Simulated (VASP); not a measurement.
# Fe₅B₂Si: density of states by spin

Fe₅B₂Si (space group I4/mcm, No. 140); a = 5.470 Å and c = 10.199 Å. Computed with rev-vdW-DF2 in VASP (9 × 9 × 9 k-points). Moments: Fe 1.9 and 1.6 μB, all in one direction; whether another order lies lower isn't shown here. Projections count the spheres around the atoms. Bands go on below the plot.

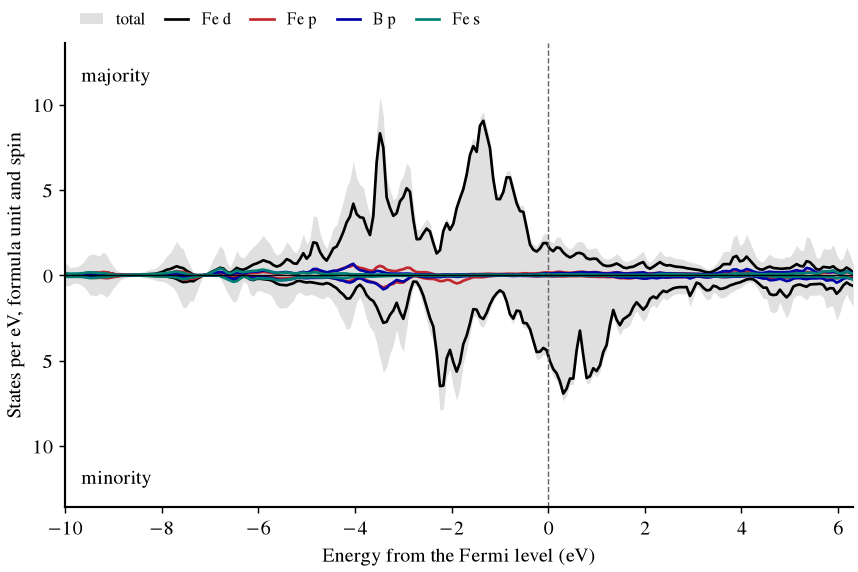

The net spin moment, the surplus of filled majority states, is 7.91 μB per formula unit. At the Fermi level the two spins have 2.2 (majority) and 5.1 (minority) states per eV and formula unit. Minority states prevail there.

The run (VASP, SCF and DOS, rev-vdW-DF2, spin-polarised, Fe5SiB2, 16 atoms, k-mesh 9×9×9, cutoff 420 eV) took 9.3 min on 8 MPI ranks of Intel Xeon 6975P-C (Granite Rapids), shared host.
